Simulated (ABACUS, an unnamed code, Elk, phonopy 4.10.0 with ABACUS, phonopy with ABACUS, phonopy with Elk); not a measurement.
**NaI (Fm-3m): frozen phonons in the unit cell**

Is this structure of NaI (Fm-3m) stable at the zone centre, and do the programs agree?

Program: ABACUS 3.10.1. Level of theory: DFT PBE, scalar-relativistic, plane waves, PseudoDojo norm-conserving pseudopotentials (first level). Results are calculated unless marked as measured.

### Step 1. Set-up

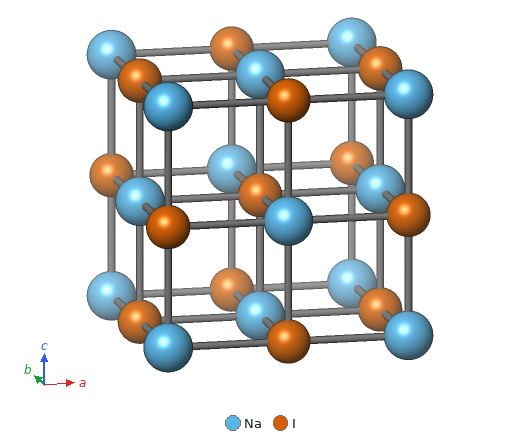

The cell as given, slightly off an axis (sodium blue, iodine orange). This picture shows the conventional cell, with its axes. Some periodic images of atoms are drawn too.

### Step 2. A first look

A cheap run with smearing and empty bands tells whether the crystal has a gap, which sets the smearing width and the k meshes later on.

This step: DFT PBE, scalar-relativistic, plane waves, PAW; PAW set soft_1 (unnamed code).

input.yaml reads:

```yaml
crystal:
  lattice:
    - [-3.2364, 0.0, 3.2364]
    - [0.0, 3.2364, 3.2364]
    - [-3.2364, 3.2364, 0.0]
  atoms:
    - { symbol: Na, position: [0.0, 0.0, 0.0] }
    - { symbol: I, position: [0.5, 0.5, 0.5] }
kpoints:
  mp_grid: { grid: [6, 6, 6] }
hamiltonian:
  xc: pbe
  pseudopotentials: { kind: paw, paw: { folder: soft_1 } }
scf:
  occupations: { method: gaussian, width: 0.1 }
output:
  forces: true
  stress: true
  eigenvalues: true
```

Launch:

```
$ dft run input.yaml --threads 2 --pin off --max-ram 5120MiB --backend cpu --events-out ev --progress --plain --runs-dir out
```

Numbers of over 12 decimals in the logs are rounded to 6 here.

Output:

```text
Engine: dft, x86_64-unknown-linux-gnu
Pseudopotentials: kind: paw
Pseudopotential: Na, paw, valence charge 9, recommended cutoff 420 eV (normal), soft_1/Na.paw
Pseudopotential: I, paw, valence charge 17, recommended cutoff 420 eV (normal), soft_1/I.paw
Functional definition: PBE
  parameter kappa = 0.804
  parameter beta = 0.066725
  exchange = pbe_x(kappa = kappa, mu = beta*pi^2/3)
  correlation = pbe_c(beta = beta)
Crystal: 2 atoms, lattice volume = 67.798 Å³
Basis set: ecut = 420 eV, 1363 PW (Γ), exchange–correlation on 64×64×64 points (8 copies of the dense FFT grid, shifted against one another)
Bands: 17, of which v1, the nominal top of the filled ones, is band 13 counted from 1 (12 counted from 0)
Symmetry: 48 space group operations
Space group: Fm-3m (ITA 225), of the structure as read, at distance tolerance 4.1e-5 Å
k-points: 16 of 216
Non-local potential: Na, projectors of the file, l = 0: 3, l = 1: 2, l = 2: 1
[...]
E_aug_tail   = -0.002476  (compensation charges beyond the density's cutoff)
  E_ewald      = -2257.850118
  E_smearing   = -0.000000  (= −TS)
  E_closure    = 0.000000  (closes the sum)
  Σ components = -9001.989053   (vs F -9001.989053, Δ=0.00e0)
--- Forces (eV/Å), atoms counted from 1 ---
  atom   1  Na     0.00000000     0.00000000     0.00000000
  atom   2  I     -0.00000000    -0.00000000    -0.00000000
  max |Σ_I F_I| component: 4.01e-29 eV/Å
--- Stress (GPa, compression-positive) ---
        0.420559      -0.000000       0.000000
        0.000000       0.420559      -0.000000
       -0.000000      -0.000000       0.420559
  P = ⅓ Tr σ = 0.4206 GPa (4.206 kbar)
--- Band table (eV; the first three rows and the last of 16) ---
  k-point 0: bands = [... 9 lower, -7.9670, 3.0505, 3.0505, 3.0505, 6.6941, 11.0118, 11.0118, 11.0118]
  k-point 1: bands = [... 9 lower, -7.8934, 2.3185, 2.9755, 2.9755, 7.5052, 10.5187, 11.2012, 11.2012]
  k-point 2: bands = [... 9 lower, -7.7376, 1.2912, 2.8355, 2.8355, 8.1581, 10.7761, 10.7761, 11.0565]
  k-point 15: bands = [... 9 lower, -7.5714, 1.3837, 1.9477, 2.1647, 8.4144, 9.5658, 11.6333, 11.6923]
[key lines of the parts left out:]
SCF converged after 7 iterations
Free energy (F): -9001.989053 eV
Fermi energy:    4.873801 eV
```

Run time: 0.59 s. Hardware: 2 threads of Intel Xeon Platinum 8375C at 2.90GHz (Ice Lake), shared host; peak memory 0.35 GiB.

Numbers from this step:

| Property | Result |
| --- | --- |
| pressure | 0.4206 GPa |
| gap on the k-mesh | 3.644 eV |
| volume per atom | 33.90 Å³ |

A gap of 3.6 eV opens on this mesh, so the crystal is taken as an insulator; the start stands at 0.42 GPa.

### Step 3. The level's own cell, ABACUS PBE

A level has its own equilibrium cell, which is sought here; levels that aren't relaxed below take the first one's cell. Plane waves with PseudoDojo NC potentials: the basis doesn't move with the atoms and converges with the cutoff.

This step: DFT PBE, scalar-relativistic, plane waves, PseudoDojo norm-conserving pseudopotentials (ABACUS 3.10.1).

relax.py reads:

```python
import os
import numpy as np
from ase.io import read, write
import re
import subprocess
from ase.calculators.calculator import Calculator, all_changes
from ase.data import atomic_masses, atomic_numbers
from ase.units import Bohr, GPa
from ase.constraints import FixSymmetry
from ase.optimize import BFGS
from ase.filters import FrechetCellFilter

INPUT = """INPUT_PARAMETERS
calculation scf
basis_type pw
dft_functional pbe
ecutwfc 92.0
pseudo_dir ../pseudo
smearing_method gauss
smearing_sigma 0.002
scf_thr 1e-10
scf_nmax 200
mixing_type broyden
mixing_beta 0.5
symmetry 1
cal_force 1
cal_stress 1
"""
KPT = "K_POINTS\n0\nGamma\n6 6 6 0 0 0\n"


class Abacus(Calculator):
    implemented_properties = ['energy', 'free_energy', 'forces', 'stress']

    def calculate(self, atoms=None, properties=None, system_changes=all_changes):
        super().calculate(atoms, properties, system_changes)
        a, d = self.atoms, self.directory
        elements = list(dict.fromkeys(a.symbols))
        stru = 'ATOMIC_SPECIES\n' + ''.join(f'{e} {atomic_masses[atomic_numbers[e]]:.4f} {e}.upf\n' for e in elements)
        stru += f'\nLATTICE_CONSTANT\n{1 / Bohr:.10f}\n\nLATTICE_VECTORS\n' + ''.join('%.10f %.10f %.10f\n' % tuple(v) for v in a.cell)
        stru += '\nATOMIC_POSITIONS\nDirect\n'
        for e in elements:
            x = a.get_scaled_positions(wrap=False)[a.symbols == e]
            stru += f'\n{e}\n0.0\n{len(x)}\n' + ''.join('%.10f %.10f %.10f 1 1 1\n' % tuple(v) for v in x)
        os.makedirs(d, exist_ok=True)
        for name, text in (('INPUT', INPUT), ('KPT', KPT), ('STRU', stru)):
            open(f'{d}/{name}', 'w').write(text)
        subprocess.run('abacus > abacus.out', shell=True, cwd=d, check=True)
        log = open(f'{d}/OUT.ABACUS/running_scf.log').read()
        if 'convergence has not been achieved' in log:
            raise RuntimeError('SCF not converged')
        rows = lambda head, n, k: np.array([l.split()[-3:] for l in log.split(head)[-1].split('\n') if len(l.split()) == k and re.search(r'\d\.\d', l)][:n], float)
        self.results['energy'] = self.results['free_energy'] = float(re.findall(r'!FINAL_ETOT_IS\s+(\S+)', log)[-1])
        self.results['forces'] = rows('TOTAL-FORCE (eV/Angstrom)', len(a), 4)
        if 'TOTAL-STRESS' in log:
            self.results['stress'] = -rows('TOTAL-STRESS (KBAR)', 3, 3).flat[[0, 4, 8, 5, 2, 1]] * 0.1 * GPa


def calculator(label):
    return Abacus(directory=label)

atoms = read('POSCAR')
atoms.set_constraint(FixSymmetry(atoms, symprec=1e-3))
atoms.calc = calculator('relax')
opt = BFGS(FrechetCellFilter(atoms), trajectory='relax.traj')
if not opt.run(fmax=0.002, steps=80):
    raise RuntimeError('relaxation not converged')
print('cell', atoms.cell.cellpar().round(4), 'volume per atom', round(atoms.get_volume() / len(atoms), 4))
```

POSCAR reads:

```
Na I 
 1.0000000000000000
    -3.2364000000000002    0.0000000000000000    3.2364000000000002
     0.0000000000000000    3.2364000000000002    3.2364000000000002
    -3.2364000000000002    3.2364000000000002    0.0000000000000000
 Na  I  
   1   1
Direct
 -0.0000000000000000  0.0000000000000000 -0.0000000000000000
  0.5000000000000000  0.5000000000000000  0.4999999999999999
```

Launch:

```
$ OMP_NUM_THREADS=2 python relax.py
```

Output:

```text
Info: Local MPI proc number: 1,OpenMP thread number: 2,Total thread number: 2,Local thread limit: 64
Info: Local MPI proc number: 1,OpenMP thread number: 2,Total thread number: 2,Local thread limit: 64
Info: Local MPI proc number: 1,OpenMP thread number: 2,Total thread number: 2,Local thread limit: 64
Info: Local MPI proc number: 1,OpenMP thread number: 2,Total thread number: 2,Local thread limit: 64
      [clock times left out]
Step          Energy          fmax
BFGS:    0    -1598.564959        0.088986
BFGS:    1    -1598.565292        0.082224
BFGS:    2    -1598.567322        0.003216
BFGS:    3    -1598.567328        0.000458
cell [ 4.6169  4.6169  4.6169 60.     60.     60.    ] volume per atom 34.7933
```

The steps of the relaxation:

| step | energy less that of the first step (eV) | volume (Å³) |
| --- | --- | --- |
| 1 | 0.0000 | 67.80 |
| 2 | -0.0003 | 67.93 |
| 3 | -0.0024 | 69.52 |
| 4 | -0.0024 | 69.59 |

| conventional cell, symmetrised | before | after | change |
| --- | --- | --- | --- |
| a (Å) | 6.473 | 6.529 | +0.9 % |
| b (Å) | 6.473 | 6.529 | +0.9 % |
| c (Å) | 6.473 | 6.529 | +0.9 % |
| volume (Å³/atom) | 33.90 | 34.79 | +2.6 % |

The relaxed structure:

```
Na I
1.0
    -3.26461    0.00000    3.26461
     0.00000    3.26461    3.26461
    -3.26461    3.26461    0.00000
Na I
1 1
Cartesian
  0.0000 0.0000 0.0000
  -3.2646 3.2646 3.2646
```

Worked out from the results:

```
volume per atom : 34.79 Å³
```

The cutoff is raised for this step, since the stress converges more slowly than the forces and a low one would shrink the cell.

### Step 4. Forces on displaced atoms, ABACUS PBE (own cell)

At the zone centre all cells move alike, so single atoms of the unit cell are moved, by 0.02 Å along the few directions that symmetry leaves unlike.

forces.py, as its differences from relax.py of step 3:

```diff
@@ -8,5 +8,3 @@
 from ase.units import Bohr, GPa
-from ase.constraints import FixSymmetry
-from ase.optimize import BFGS
-from ase.filters import FrechetCellFilter
+from glob import glob
 
@@ -16,3 +14,3 @@
 dft_functional pbe
-ecutwfc 92.0
+ecutwfc 76.0
 pseudo_dir ../pseudo
@@ -26,3 +24,3 @@
 cal_force 1
-cal_stress 1
+cal_stress 0
 """
@@ -61,8 +59,8 @@
 
-atoms = read('POSCAR')
-atoms.set_constraint(FixSymmetry(atoms, symprec=1e-3))
-atoms.calc = calculator('relax')
-opt = BFGS(FrechetCellFilter(atoms), trajectory='relax.traj')
-if not opt.run(fmax=0.002, steps=80):
-    raise RuntimeError('relaxation not converged')
-print('cell', atoms.cell.cellpar().round(4), 'volume per atom', round(atoms.get_volume() / len(atoms), 4))
+forces = []
+for name in sorted(glob('POSCAR-*')):
+    atoms = read(name, format='vasp')
+    atoms.calc = calculator(name.replace('POSCAR', 'disp'))
+    forces.append(atoms.get_forces())
+    print(name, 'energy', round(atoms.get_potential_energy(), 6), 'eV  largest force', round(float(abs(forces[-1]).max()), 5), 'eV/A', flush=True)
+np.save('forces.npy', np.array(forces))
```

POSCAR reads:

```
Na I 
 1.0000000000000000
    -3.2646130000000002    0.0000000000000000    3.2646129999999993
     0.0000000000000000    3.2646129999999993    3.2646129999999993
    -3.2646130000000002    3.2646129999999989    0.0000000000000000
 Na  I  
   1   1
Direct
 -0.0000000000000000  0.0000000000000000 -0.0000000000000000
  0.5000000000000001  0.5000000000000001  0.4999999999999999
```

displace.py reads:

```python
import phonopy
from phonopy.interface.calculator import read_crystal_structure, write_supercells_with_displacements

cell, info = read_crystal_structure('POSCAR', interface_mode='vasp')
ph = phonopy.Phonopy(cell, supercell_matrix=[1, 1, 1], primitive_matrix='P')
ph.generate_displacements(distance=0.02)
write_supercells_with_displacements('vasp', ph.supercell, ph.supercells_with_displacements)
ph.save('phonopy_disp.yaml')
print(len(ph.supercells_with_displacements), 'displaced supercells of', len(ph.supercell), 'atoms')
```

Launch:

```
$ python displace.py
$ OMP_NUM_THREADS=2 python forces.py
```

Output:

```text
Info: Local MPI proc number: 1,OpenMP thread number: 2,Total thread number: 2,Local thread limit: 64
POSCAR-001 energy -1598.562439 eV  largest force 0.01549 eV/A
Info: Local MPI proc number: 1,OpenMP thread number: 2,Total thread number: 2,Local thread limit: 64
POSCAR-002 energy -1598.562617 eV  largest force 0.01061 eV/A
```

Worked out from the results:

```
net force left over, by displaced cell : 0, 0 eV/Å
```

The largest force components lie between 0.011 and 0.015 eV/Å. Moving one of two atoms equals moving the other the opposite way, so to first order the two forces should match; they don't, which points to a grid ripple or an electronic state that jumps, and the modes from them can't be trusted.

### Step 5. From forces to phonons, ABACUS PBE (own cell)

Forces over shifts give the constants, symmetry fills in the rest, and the drift of the forces is removed so that the acoustic modes vanish at Γ.

phonons.py reads:

```python
import numpy as np
import phonopy

ph = phonopy.load('phonopy_disp.yaml', produce_fc=False, is_nac=False)
f = np.load('forces.npy')
ph.forces = f - f.mean(axis=1, keepdims=True)
ph.produce_force_constants()
ph.symmetrize_force_constants()
ph.run_qpoints([[0, 0, 0]])
print('THz', np.round(ph.qpoints.frequencies[0], 3))
ph.set_irreps([0, 0, 0], degeneracy_tolerance=0.05)
ph.show_irreps()
```

Launch:

```
$ python phonons.py
```

Output:

```text
THz [-0.    -0.     0.     3.404  3.404  3.404]

-------------------------------
  Irreducible representations
-------------------------------
q-point: [0. 0. 0.]
Point group: m-3m
Point group at q-point: m-3m

Original rotation matrices:

     1         2         3         4         5         6
 --------  --------  --------  --------  --------  --------
  1  0  0  -1  0  0   1  1  1  -1 -1 -1   0  1  0   0 -1  0
  0  1  0   0 -1  0   0  0 -1   0  0  1   1  0  0  -1  0  0
  0  0  1   0  0 -1  -1  0  0   1  0  0  -1 -1 -1   1  1  1

     7         8         9        10        11        12
 --------  --------  --------  --------  --------  --------
  0  0 -1   0  0  1   0  0  1   0  0 -1  -1  0  0   1  0  0
  1  1  1  -1 -1 -1  -1 -1 -1   1  1  1   0 -1  0   0  1  0
  0 -1  0   0  1  0   1  0  0  -1  0  0   1  1  1  -1 -1 -1

    13        14        15        16        17        18
 --------  --------  --------  --------  --------  --------
 -1 -1 -1   1  1  1   0 -1  0   0  1  0   0  0  1   0  0 -1
  0  0  1   0  0 -1  -1  0  0   1  0  0   0  1  0   0 -1  0
  0  1  0   0 -1  0   0  0 -1   0  0  1  -1 -1 -1   1  1  1

    19        20        21        22        23        24
 --------  --------  --------  --------  --------  --------
 -1  0  0   1  0  0  -1 -1 -1   1  1  1   0 -1  0   0  1  0
  0  0 -1   0  0  1   1  0  0  -1  0  0   1  1  1  -1 -1 -1
  0 -1  0   0  1  0   0  0  1   0  0 -1  -1  0  0   1  0  0

    25        26        27        28        29        30
 --------  --------  --------  --------  --------  --------
  1  0  0  -1  0  0   1  1  1  -1 -1 -1   0  1  0   0 -1  0
 -1 -1 -1   1  1  1   0 -1  0   0  1  0   0  0  1   0  0 -1
  0  1  0   0 -1  0   0  0 -1   0  0  1   1  0  0  -1  0  0

    31        32        33        34        35        36
 --------  --------  --------  --------  --------  --------
  0  0 -1   0  0  1  -1 -1 -1   1  1  1   0 -1  0   0  1  0
[...]
37        38        39        40        41        42
 --------  --------  --------  --------  --------  --------
[...]
43        44        45        46        47        48
 --------  --------  --------  --------  --------  --------
[...]
Transformation matrix:

-0.500  0.000 -0.500
 0.000  0.500  0.500
 0.500  0.500  0.000

Rotation matrices after transformation matrix:

     E         i        C4        S4       C4^2       sgh
 --------  --------  --------  --------  --------  --------
[...]
C4        S4       C4^2       sgh       C2        sgd
 --------  --------  --------  --------  --------  --------
[...]
C4^2       sgh       C2        sgd       C3        S6
 --------  --------  --------  --------  --------  --------
[...]
C2        sgd       C3        S6        C4        S4
 --------  --------  --------  --------  --------  --------
[...]
C3        S6        C2        sgd       C3        S6
 --------  --------  --------  --------  --------  --------
[...]
C4        S4        C3        S6        C4        S4
 --------  --------  --------  --------  --------  --------
[...]
0  1  0   0 -1  0   0  0  1   0  0 -1   0  0  1   0  0 -1
  1  0  0  -1  0  0   1  0  0  -1  0  0   0 -1  0   0  1  0

    C3        S6        C2        sgd       C3        S6
 --------  --------  --------  --------  --------  --------
  0 -1  0   0  1  0  -1  0  0   1  0  0   0 -1  0   0  1  0
  0  0  1   0  0 -1   0  0  1   0  0 -1   0  0 -1   0  0  1
 -1  0  0   1  0  0   0  1  0   0 -1  0   1  0  0  -1  0  0

    C2        sgd       C3        S6        C4        S4
 --------  --------  --------  --------  --------  --------
 -1  0  0   1  0  0   0  1  0   0 -1  0   1  0  0  -1  0  0
  0  0 -1   0  0  1   0  0 -1   0  0  1   0  0 -1   0  0  1
  0 -1  0   0  1  0  -1  0  0   1  0  0   0  1  0   0 -1  0

Character table:

  1 (  -0.000): T1u
    ( 3,   0.0) ( 3, 180.0) ( 1,   0.0) ( 1, 180.0) ( 1, 180.0) ( 1,   0.0)
    ( 1,   0.0) ( 1, 180.0) ( 1, 180.0) ( 1,   0.0) ( 1, 180.0) ( 1,   0.0)
    ( 1, 180.0) ( 1,   0.0) ( 1, 180.0) ( 1,   0.0) ( 0,   0.0) ( 0,   0.0)
    ( 1, 180.0) ( 1,   0.0) ( 0,   0.0) ( 0,   0.0) ( 1,   0.0) ( 1, 180.0)
    ( 0,   0.0) ( 0,   0.0) ( 1, 180.0) ( 1,   0.0) ( 0,   0.0) ( 0,   0.0)
    ( 1,   0.0) ( 1, 180.0) ( 0,   0.0) ( 0,   0.0) ( 1,   0.0) ( 1, 180.0)
    ( 0,   0.0) ( 0,   0.0) ( 1, 180.0) ( 1,   0.0) ( 0,   0.0) ( 0,   0.0)
    ( 1, 180.0) ( 1,   0.0) ( 0,   0.0) ( 0,   0.0) ( 1,   0.0) ( 1, 180.0)

  4 (   3.404): T1u
    ( 3,   0.0) ( 3, 180.0) ( 1,   0.0) ( 1, 180.0) ( 1, 180.0) ( 1,   0.0)
    ( 1,   0.0) ( 1, 180.0) ( 1, 180.0) ( 1,   0.0) ( 1, 180.0) ( 1,   0.0)
    ( 1, 180.0) ( 1,   0.0) ( 1, 180.0) ( 1,   0.0) ( 0,   0.0) ( 0,   0.0)
    ( 1, 180.0) ( 1,   0.0) ( 0,   0.0) ( 0,   0.0) ( 1,   0.0) ( 1, 180.0)
    ( 0,   0.0) ( 0,   0.0) ( 1, 180.0) ( 1,   0.0) ( 0,   0.0) ( 0,   0.0)
    ( 1,   0.0) ( 1, 180.0) ( 0,   0.0) ( 0,   0.0) ( 1,   0.0) ( 1, 180.0)
    ( 0,   0.0) ( 0,   0.0) ( 1, 180.0) ( 1,   0.0) ( 0,   0.0) ( 0,   0.0)
    ( 1, 180.0) ( 1,   0.0) ( 0,   0.0) ( 0,   0.0) ( 1,   0.0) ( 1, 180.0)
```

Numbers from this step:

* highest optical zone-centre mode (no LO-TO term): 113.5 cm⁻¹
* lowest optical zone-centre mode: 113.5 cm⁻¹

No LO-TO term; unit eigenvectors of the mass-weighted matrix. Modes at Γ, with each element's share of the kinetic energy:

| mode | frequency (cm⁻¹) | symmetry | Na % | I % |
| --- | --- | --- | --- | --- |
| 1 | 0.0 | T1u | 15 | 85 |
| 2 | 0.0 | T1u | 15 | 85 |
| 3 | 0.0 | T1u | 15 | 85 |
| 4 | 113.5 | T1u | 85 | 15 |
| 5 | 113.5 | T1u | 85 | 15 |
| 6 | 113.5 | T1u | 85 | 15 |

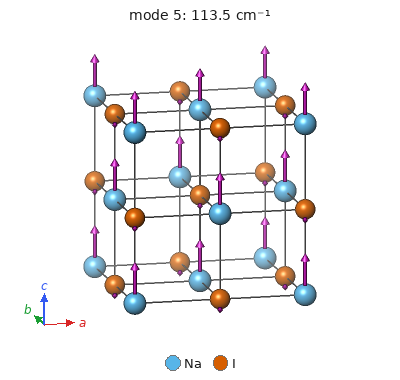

Displacement patterns of mode 5 at Γ; arrows are exaggerated. Some periodic images of atoms are drawn too.

The lowest optical mode at Γ lies at 114 cm⁻¹.

### Step 6. Forces on displaced atoms, Elk PBE

An all-electron basis needs no pseudopotential; its forces carry a basis error. Each shift is made both ways, which removes forces left at rest.

This step: DFT PBE, all-electron LAPW, scalar-relativistic valence (Elk 11.2.3 (patched)).

forces.py reads:

```python
import os
import numpy as np
from ase.io import read, write
from ase.calculators.elk import ELK, ElkProfile
from glob import glob

def calculator(label):
    return ELK(profile=ElkProfile(command='elk', sppath=os.path.abspath('species') + '/'), directory=label, tasks=[0], xctype=20, ngridk=np.array((6, 6, 6)),
               rgkmax=7.0, gmaxvr=14.0, lmaxo=8, lmaxapw=10, stype=3, swidth=0.00037, epspot=1e-8, epsengy=1e-6, maxscl=200, mixtype=3, nempty=6)

forces = []
for name in sorted(glob('POSCAR-*')):
    atoms = read(name, format='vasp')
    atoms.calc = calculator(name.replace('POSCAR', 'disp'))
    forces.append(atoms.get_forces())
    print(name, 'energy', round(atoms.get_potential_energy(), 6), 'eV  largest force', round(float(abs(forces[-1]).max()), 5), 'eV/A', flush=True)
np.save('forces.npy', np.array(forces))
```

POSCAR is that of step 4.

displace.py: that of step 4 with these lines changed.

```diff
@@ -5,3 +5,3 @@
 ph = phonopy.Phonopy(cell, supercell_matrix=[1, 1, 1], primitive_matrix='P')
-ph.generate_displacements(distance=0.02)
+ph.generate_displacements(distance=0.03, is_plusminus=True)
 write_supercells_with_displacements('vasp', ph.supercell, ph.supercells_with_displacements)
```

Launch:

```
$ python displace.py
$ OMP_NUM_THREADS=2 python forces.py
```

Output:

```text
POSCAR-001 energy -198142.219107 eV  largest force 0.01609 eV/A
POSCAR-002 energy -198142.219127 eV  largest force 0.01644 eV/A
POSCAR-003 energy -198142.219127 eV  largest force 0.01644 eV/A
POSCAR-004 energy -198142.219107 eV  largest force 0.01609 eV/A
```

Numbers from this step:

```
net force left over, by displaced cell : 0, 0, 0, 0 eV/Å
```

The largest force component is 0.016 eV/Å.

[end of part 1 of 2]

[Host names and launcher messages were left out of these logs when they were recorded.]

[Logs are printed without paths, hosts, clocks, repeated set-up lines and the standing remarks that a program may print on its own settings, such as how far it seeks lower states.]

[Hosts, paths, dates, database ids (printed as entryN), source tags and the programs' standing remarks are cut or masked in the printed files.]
